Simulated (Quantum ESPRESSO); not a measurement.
# Near-edge structure at the N K edge of WN2 (R-3m), part 3 of 3

Aim: the near-edge shape at the N K edge of WN2 (R-3m), and what the core hole does to it.

Quantum ESPRESSO 7.5; X-ray absorption near-edge structure, plane-wave PAW PBE, one-electron final states by a Lanczos continued fraction.

So far. Step 8 (Spectrum with XCH, N atom 2): Main maxima below 24 eV (height): 2.4 eV (4.00), 4.2 eV (2.22), 13.4 eV (0.66), 17.2 eV (0.48), 19.4 eV (0.67) and 22.0 eV (0.44).  Step 8 (Spectrum with XCH, N atom 2): The total-energy difference is 405.70 eV. One term is added: -7.82 eV, since the hole is spin-paired here and a spin-polarised one costs that much less in the free atom (computed apart). The photon energy is then 397.88 eV. The functional leaves an error of a few eV in such absolute values.

## (9) Another broadening

The final state's lifetime shortens with energy, so measured features broaden above the edge; the saved Lanczos coefficients are redrawn with a width that grows.

File xspectra_plot.in:

```
&input_xspectra
   calculation='xanes_dipole', edge='K'
   prefix='x', outdir='tmp', xiabs=2, xe0=11.7841
   xonly_plot=.true., x_save_file='xanes.sav'
   xniter=3000, xcheck_conv=20, xerror=0.005
   xcoordcrys=.false., xepsilon(1)=1, xepsilon(2)=0, xepsilon(3)=0
/
&plot
   xnepoint=413, xemin=-10, xemax=45, terminator=.true., cut_occ_states=.true.
   gamma_mode='variable', gamma_energy(1)=4, gamma_energy(2)=25, gamma_value(1)=0.3, gamma_value(2)=2.5
/
&pseudos
   filecore='../N.wfc'
/
&cut_occ
   cut_desmooth=0.1, cut_stepl=0.05, cut_stepu=0.05, cut_ierror=1e-5
/
7 7 7 0 0 0
```

The run is started by

```
OMP_NUM_THREADS=1 xspectra.x -in xspectra_plot.in > xspectra_plot.out
```

The log of the run:

```text
     [... banner and references ...]
Reading input_file
     -------------------------------------------------------------------------

     calculation: xanes_dipole

     xonly_plot: TRUE
        => only the spectrum plot

     main plot parameters:
        cut_occ_states: TRUE
        gamma_mode:  variable
        -> first, constant up to point ( 4.00, 0.30) [eV]
        -> then, linear up to point (25.00, 2.50) [eV]
        -> finally, constant up to xemax
        xemin [eV]: -10.00
        xemax [eV]:  45.00
        xnepoint:  413
[...]
xemin [eV]: -10.00
        xemax [eV]:  45.00
        xnepoint:  413
        energy-dependent broadening parameter:
         -> first, constant up to point ( 4.00, 0.30) [eV]
         -> then, linear up to point (25.00, 2.50) [eV]
         -> finally, constant up to xemax
        Core level energy [eV]:  -409.9
         (from electron binding energy of neutral atoms in X-ray data booklet)

     Cross-section successfully written in xanes.dat

     -------------------------------------------------------------------------
                                END JOB XSpectra
     -------------------------------------------------------------------------
[key lines of the parts left out:]
Fermi level [eV]:  12.1467
```

It took 10 s on 1 MPI rank of Intel Xeon Platinum 8488C (Sapphire Rapids), shared host; peak memory 0.05 GiB.

With a Lorentzian half width 0.3 eV up to 4 eV, rising linearly to 2.5 eV at 25 eV, the maxima are 0.8 eV (2.51), 2.4 eV (4.25), 4.2 eV (2.24) and 13.5 eV (0.50).

## (10) Another broadening

The saved Lanczos coefficients are redrawn with another constant width, to see how the features depend on it.

Changes to xspectra_plot.in since step 9:

```diff
@@ -9,3 +9,3 @@
    xnepoint=413, xemin=-10, xemax=45, terminator=.true., cut_occ_states=.true.
-   gamma_mode='variable', gamma_energy(1)=4, gamma_energy(2)=25, gamma_value(1)=0.3, gamma_value(2)=2.5
+   xgamma=0.15
 /
```

The log of the run:

```text
     [... banner and references ...]
Reading input_file
     -------------------------------------------------------------------------

     calculation: xanes_dipole

     xonly_plot: TRUE
        => only the spectrum plot

     main plot parameters:
        cut_occ_states: TRUE
        gamma_mode:  constant
        -> using xgamma [eV]:  0.15
        xemin [eV]: -10.00
        xemax [eV]:  45.00
        xnepoint:  413
        xe0 [eV]:  11.784100 (energy zero read in input file)

     WARNING: variable ef_r is obsolete

[...]
Using the following parameters:
        xe0 [eV]:   11.7841
        the occupied states are elimintate from the spectrum
        xemin [eV]: -10.00
        xemax [eV]:  45.00
        xnepoint:  413
        constant broadening parameter [eV]:    0.150
        Core level energy [eV]:  -409.9
         (from electron binding energy of neutral atoms in X-ray data booklet)

     Cross-section successfully written in xanes.dat

     -------------------------------------------------------------------------
                                END JOB XSpectra
     -------------------------------------------------------------------------
[key lines of the parts left out:]
Fermi level [eV]:  12.1467
```

Elapsed: 10 s, on 1 MPI rank; peak memory 0.05 GiB.

With a Lorentzian half width 0.15 eV, the maxima are 0.7 eV (2.85), 2.4 eV (5.18), 2.8 eV (4.46), 4.0 eV (2.61), 4.4 eV (2.67) and 5.6 eV (1.36).

## (11) Spectrum with XCH, other settings, N atom 2

This attempt departs from the first core-hole run: k mesh from sound to 1×1×1.

File xspectra.in:

```
&input_xspectra
   calculation='xanes_dipole', edge='K'
   prefix='x', outdir='tmp', xiabs=2, xe0=11.7841
   xonly_plot=.false., x_save_file='xanes.sav'
   xniter=3000, xcheck_conv=20, xerror=0.005
   xcoordcrys=.false., xepsilon(1)=1, xepsilon(2)=0, xepsilon(3)=0
/
&plot
   xnepoint=413, xemin=-10, xemax=45, terminator=.true., cut_occ_states=.true.
   xgamma=0.4
/
&pseudos
   filecore='../N.wfc'
/
&cut_occ
   cut_desmooth=0.1, cut_stepl=0.05, cut_stepu=0.05, cut_ierror=1e-5
/
1 1 1 0 0 0
```

The run is started by

```
OMP_NUM_THREADS=1 mpirun --oversubscribe --bind-to none -np 4 xspectra.x -in xspectra.in > xspectra.out
```

The log of the run:

```text
     [... banner and references ...]
Reading input_file

     calculation: xanes_dipole

     xepsilon  [cartesian coordinates]:   1.000000   0.000000   0.000000

     xonly_plot: FALSE
        => complete calculation: Lanczos + spectrum plot

     filecore (core-wavefunction file): ../N.wfc

     main plot parameters:
        cut_occ_states: TRUE
        gamma_mode:  constant
        -> using xgamma [eV]:  0.40
        xemin [eV]: -10.00
        xemax [eV]:  45.00
        xnepoint:  413
        xe0 [eV]:  11.784100 (energy zero read in input file)

[...]
Results of STEP 1 successfully written in x_save_file
     x_save_file name:
     ->  xanes.sav
     x_save_file version:  2

     ... End STEP 1 ...

     ... Begin STEP 2 ...

     The spectrum is calculated using the following parameters:
        xe0 [eV]:   11.7841
        the occupied states are elimintate from the spectrum
        xemin [eV]: -10.00
        xemax [eV]:  45.00
        xnepoint:  413
        constant broadening parameter [eV]:    0.400
        Core level energy [eV]:  -409.9
         (from electron binding energy of neutral atoms in X-ray data booklet)

     Cross-section successfully written in xanes.dat

     ... End STEP 2 ...

                                END JOB XSpectra
```

Run time: 7.6 s. Hardware: 4 MPI ranks; peak memory 0.25 GiB.

The run finished. A setting was moved off its sound value on purpose, so it serves as a test and not as the result.

The fault put into the input: the spectrum is summed over the zone centre alone.

Against the first run the r.m.s. difference is 69 %. Another feature, at 4.7 eV (6.29), becomes the highest below 16 eV; the one at 2.4 eV (4.00) is now at 1.7 eV (5.10).

```tsv
E (eV)	first run	this run
-2.0	0.14	0.10
-0.5	0.55	0.26
1.0	2.46	2.18
2.5	3.98	1.76
4.0	2.20	2.00
5.5	1.23	1.65
7.0	0.40	0.41
8.5	0.36	0.27
10.0	0.27	0.09
11.5	0.26	0.10
13.0	0.63	0.65
14.5	0.50	0.24
16.0	0.32	0.14
17.5	0.43	0.77
19.0	0.56	0.60
20.5	0.36	0.30
22.0	0.44	0.41
23.5	0.41	0.75
25.0	0.34	0.12
26.5	0.35	0.09
28.0	0.46	0.55
29.5	0.58	0.20
31.0	0.50	0.38
```

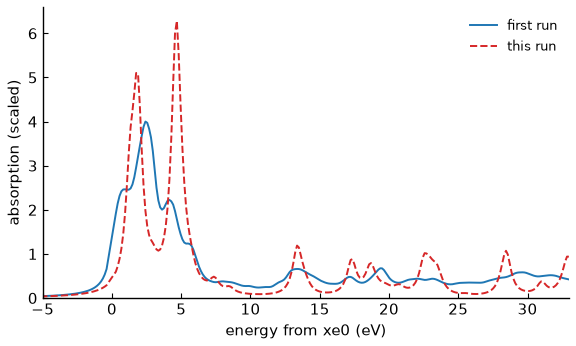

This run beside the first core-hole run.

## (12) Supercell with XCH, N atom 2

This attempt departs from the first core-hole run: occupations to [fd, 0.1].

File scf.in:

```
&control
   calculation='scf', prefix='x', pseudo_dir='../pp', outdir='tmp', tprnfor=.true.
/
&system
   ibrav=0, nat=12, ntyp=3, nbnd=60
   ecutwfc=50, ecutrho=530
   occupations='smearing', smearing='fd', degauss=0.1
/
&electrons
   conv_thr=1.2e-07, electron_maxstep=120
   mixing_beta=0.5
/
ATOMIC_SPECIES
W 1.0 W.pbe-spn-kjpaw.UPF
N0 1.0 N.pbe-n-kjpaw-1sch.UPF
N 1.0 N.pbe-n-kjpaw.UPF
CELL_PARAMETERS angstrom
  5.78000000 0.00000000 0.00000000
  2.89000000 -5.00562683 0.00000000
  2.89000000 1.66854228 -5.46666667
ATOMIC_POSITIONS crystal
W    0.00000000 0.00000000 0.00000000
W    0.00000000 0.50000000 0.00000000
W    0.50000000 0.00000000 0.00000000
W    0.50000000 0.50000000 0.00000000
N0   0.64600000 0.17700000 0.53100000
N    0.64600000 0.67700000 0.53100000
N    0.14600000 0.17700000 0.53100000
N    0.14600000 0.67700000 0.53100000
N    0.35400000 0.82300000 0.46900000
N    0.35400000 0.32300000 0.46900000
N    0.85400000 0.82300000 0.46900000
N    0.85400000 0.32300000 0.46900000
K_POINTS automatic
6 6 6 0 0 0
```

The run is started by

```
OMP_NUM_THREADS=1 mpirun --oversubscribe --bind-to none -np 4 pw.x -nk 4 -in scf.in > scf.out
```

The log of the run:

```text
     [... banner and references ...]
[banner, memory and clock lines left out]
using ibrav=0 with symmetry is DISCOURAGED, use correct ibrav instead

     G-vector sticks info

     bravais-lattice index     =            0
     lattice parameter (alat)  =      10.9226  a.u.
     unit-cell volume          =    1067.3467 (a.u.)^3
     number of atoms/cell      =           12
     number of atomic types    =            3
[...]
atom    1 type  1   force =     0.00000000    0.00000000    0.00467033
     atom    2 type  1   force =    -0.00203943   -0.00117747   -0.00294913
     atom    3 type  1   force =     0.00000000    0.00235493   -0.00294913
[...]
atom   11 type  3   force =     0.00000000    0.07660270    0.01935749
     atom   12 type  3   force =     0.06633988   -0.03830135    0.01935749

     Total force =     0.148459     Total SCF correction =     0.000556

     XML data file, charge density, pseudopotentials, collected wavefunctions
[key lines of the parts left out:]
!    total energy              =   -3272.92289893 Ry
the Fermi energy is    11.9747 ev
convergence has been achieved in  16 iterations
```

Run time: 2.3 min. Hardware: 4 MPI ranks; peak memory 0.39 GiB.

The run finished. A setting was moved off its sound value on purpose, so it serves as a test and not as the result.

The fault put into the input: the smearing is far too wide.

## (13) Spectrum with XCH, N atom 2

This attempt departs from the first core-hole run: occupations to [fd, 0.1].

Changes to xspectra.in since step 11:

```diff
@@ -2,3 +2,3 @@
    calculation='xanes_dipole', edge='K'
-   prefix='x', outdir='tmp', xiabs=2, xe0=11.7841
+   prefix='x', outdir='tmp', xiabs=2, xe0=11.9747
    xonly_plot=.false., x_save_file='xanes.sav'
@@ -17,2 +17,2 @@
 /
-1 1 1 0 0 0
+5 5 5 0 0 0
```

The run is started by

```
OMP_NUM_THREADS=1 mpirun --oversubscribe --bind-to none -np 4 xspectra.x -nk 4 -in xspectra.in > xspectra.out
```

The log of the run:

```text
     [... banner and references ...]
Reading input_file

     calculation: xanes_dipole

     xepsilon  [cartesian coordinates]:   1.000000   0.000000   0.000000

     xonly_plot: FALSE
        => complete calculation: Lanczos + spectrum plot

     filecore (core-wavefunction file): ../N.wfc

     main plot parameters:
        cut_occ_states: TRUE
        gamma_mode:  constant
        -> using xgamma [eV]:  0.40
        xemin [eV]: -10.00
        xemax [eV]:  45.00
        xnepoint:  413
        xe0 [eV]:  11.974700 (energy zero read in input file)

[...]
Results of STEP 1 successfully written in x_save_file
     x_save_file name:
     ->  xanes.sav
     x_save_file version:  2

     ... End STEP 1 ...

     ... Begin STEP 2 ...

     The spectrum is calculated using the following parameters:
        xe0 [eV]:   11.9747
        the occupied states are elimintate from the spectrum
        xemin [eV]: -10.00
        xemax [eV]:  45.00
        xnepoint:  413
        constant broadening parameter [eV]:    0.400
        Core level energy [eV]:  -409.9
         (from electron binding energy of neutral atoms in X-ray data booklet)

     Cross-section successfully written in xanes.dat

     ... End STEP 2 ...

                                END JOB XSpectra
```

Run time: 3.5 min. Hardware: 4 MPI ranks; peak memory 0.3 GiB.

The run finished. A setting was moved off its sound value on purpose, so it serves as a test and not as the result.

The fault put into the input: the smearing is far too wide.

This run also has another mesh (5×5×5 against 7×7×7), so the 12 % r.m.s. difference can't be laid on the changed setting alone. The highest intensity below 16 eV goes from 2.4 eV (4.00) to 2.3 eV (4.09).

```tsv
E (eV)	first run	this run
-2.0	0.14	0.15
-0.5	0.55	0.65
1.0	2.46	2.54
2.5	3.98	3.94
4.0	2.20	2.32
5.5	1.23	1.18
7.0	0.40	0.37
8.5	0.36	0.37
10.0	0.27	0.27
11.5	0.26	0.29
13.0	0.63	0.68
14.5	0.50	0.47
16.0	0.32	0.32
17.5	0.43	0.40
19.0	0.56	0.61
20.5	0.36	0.36
22.0	0.44	0.43
23.5	0.41	0.40
25.0	0.34	0.34
26.5	0.35	0.36
28.0	0.46	0.47
29.5	0.58	0.55
31.0	0.50	0.50
```

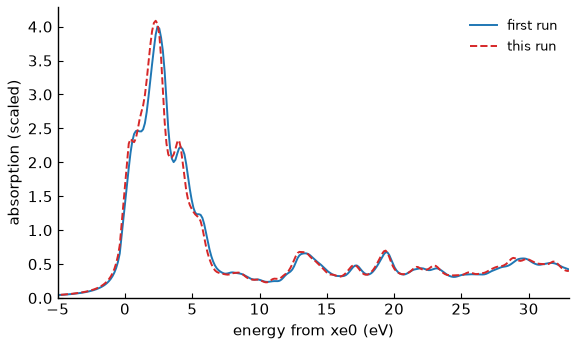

This run beside the first core-hole run.

## (14) What the core hole does

Both curves are counted from their own zero, so only the shift of weight within the empty states shows.

```tsv
E (eV)	no hole	XCH
-2.0	0.10	0.14
-1.0	0.21	0.30
0.0	0.97	1.39
1.0	1.76	2.46
2.0	1.71	3.42
3.0	2.15	3.17
4.0	2.57	2.20
5.0	2.62	1.41
6.0	2.59	0.98
7.0	0.81	0.40
8.0	0.54	0.38
9.0	0.41	0.32
10.0	0.31	0.27
11.0	0.28	0.25
12.0	0.34	0.35
13.0	0.62	0.63
14.0	0.63	0.58
15.0	0.44	0.41
16.0	0.29	0.32
17.0	0.36	0.46
18.0	0.33	0.35
19.0	0.48	0.56
20.0	0.48	0.46
21.0	0.34	0.37
22.0	0.40	0.44
23.0	0.42	0.43
24.0	0.33	0.34
25.0	0.30	0.34
26.0	0.32	0.35
27.0	0.31	0.37
28.0	0.38	0.46
29.0	0.45	0.55
30.0	0.47	0.56
31.0	0.42	0.50
32.0	0.46	0.51
```

With each curve scaled to its own mean, the area from −2 to 6 eV with the hole is 14.9 against 13.3, and the centre of weight from −1 to 20 eV moves by -0.7 eV (first and strongest maxima below 20 eV: 1.2 eV (1.77), 3.8 eV (2.60), 5.1 eV (2.65) and 5.8 eV (2.78) without the hole, 2.4 eV (4.00), 4.2 eV (2.22) and 19.4 eV (0.67) with it); the shape changes all the same, by 52 % r.m.s.

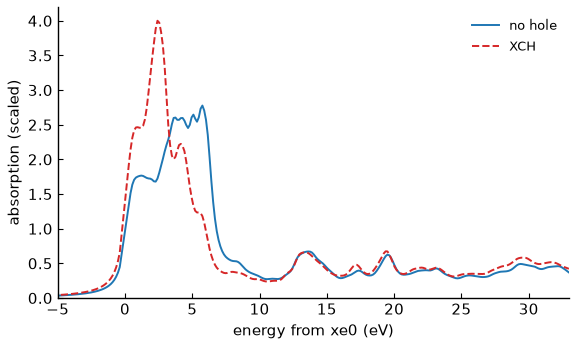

The N K edge with and without the core hole, each from its own zero; the highest intensity below 16 eV lies at 2.4 eV with the hole.

## (15) Runs not followed above

These runs aren't followed: redraws of a spectrum that repeat one shown, runs with a planted fault or a state judged unsound, or a program's part that gave no sound spectrum.

| program | step | status | elapsed |
| --- | --- | --- | --- |
| Quantum ESPRESSO | spectrum with XCH, other settings | converged | 3.4 min |

## (16) Summary of results

```json
{
  "absorber and edge": "N K, atom 2 of the ground-state input (counted from 1)",
  "surroundings": "3 N at 1.70 Å (pyramidal, site symmetry 3m)",
  "highest intensity below 16 eV": "2.4 eV above the zero, height 4.00",
  "photon energy of the zero, with the added terms": "397.9 eV (raw 405.7 eV; uncertain by a few eV)"
}
```

In words: The N K edge of atom 2, with 3 N at 1.70 Å (pyramidal, site symmetry 3m), has its highest intensity of the first 16 eV at 2.4 eV above the zero, near 400 eV in photon energy (uncertain by a few eV), 4.0 times the mean level of the first 20 eV (Lorentzian half width 0.4 eV). With each curve scaled to its own mean, the area from −2 to 6 eV with the hole is 14.9 against 13.3, and the centre of weight from −1 to 20 eV moves by -0.7 eV (first and strongest maxima below 20 eV: 1.2 eV (1.77), 3.8 eV (2.60), 5.1 eV (2.65) and 5.8 eV (2.78) without the hole, 2.4 eV (4.00), 4.2 eV (2.22) and 19.4 eV (0.67) with it); the shape changes all the same, by 52 % r.m.s. At the N K edge of atom 2 polarisation matters most near 2.5 eV, where the curves differ by 4.6 on this scale. 2 further runs of this session are left out of this account as redundant. The holes are only 5.8 Å apart, so the shape is probably not converged with cell size; no larger cell was run here. The structure is a published determination, not relaxed.

[Banner, clock and machine lines of the logs are left out without a mark of their own.]

[Logs are printed without paths, hosts, clocks, repeated set-up lines and the standing remarks that a program may print on its own settings, such as how far it seeks lower states.]

[Hosts, paths, dates, database ids (printed as entryN), source tags and the programs' standing remarks are cut or masked in the printed files.]

[Lists of maxima count a maximum above −3 eV only where it reaches 4 % of the highest in the window and stands out from its surroundings by 2 % of it (1.5 % where it reaches 55 %); shoulders and weaker maxima are passed over, and of the rest the first, up to two pre-edge ones and the few strongest are named.]
